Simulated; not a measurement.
# 1T-SnS₂ trilayer: what Al Kα photoemission sees of the valence band

1T-SnS₂ trilayer, with a = 3.639 Å in the plane. A PBEsol calculation by the program (a plane-wave cutoff of 420 eV and 12 × 12 × 1 k-points). Each shell's density of states is weighted with its atomic cross section and its angular factor (unpolarised light, analyser at 45°) and broadened (Gaussian of 0.15 eV, Lorentzian of 0.1 eV growing by 0.05 eV per eV of depth). Atoms further below the surface count less.

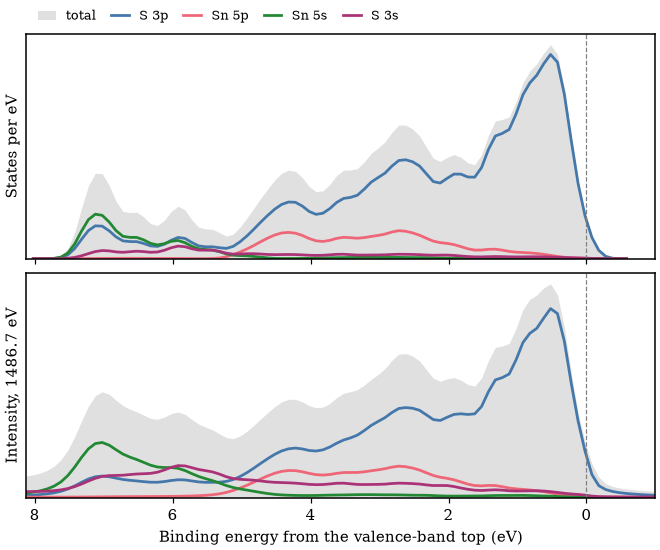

Of the filled states in the plot 74 % are S 3p, but they give 60 % of the intensity that these states yield at 1486.7 eV, since their cross section per electron is small. In the plot the spectrum peaks at 0.5 eV (S 3p, 87 %), 2.6 eV (S 3p, 62 %), 4.2 eV (S 3p, 50 %), 5.9 eV (a mix, S 3s first with 37 %) and 7.0 eV (Sn 5s, 52 %). Other strong lines lie outside the plot: S 3s at 11.4 eV and Sn 4d at 20.9 eV. Measured levels of such inner shells lie deeper. Spin–orbit coupling, left out here, splits the Sn 4d line.

The levels are Kohn–Sham ones, so measured peaks can lie elsewhere, and satellites and background are missing. Spin–orbit coupling is left out; with Sn it would split and shift some states.

The run (SCF, states at listed k-points and DOS, PBEsol, SnS2, 9 atoms, k-mesh 12×12×1, cutoff 420 eV) took 39 s on 4 threads of Intel Xeon at 2.50GHz (Skylake/Cascade Lake), shared host.
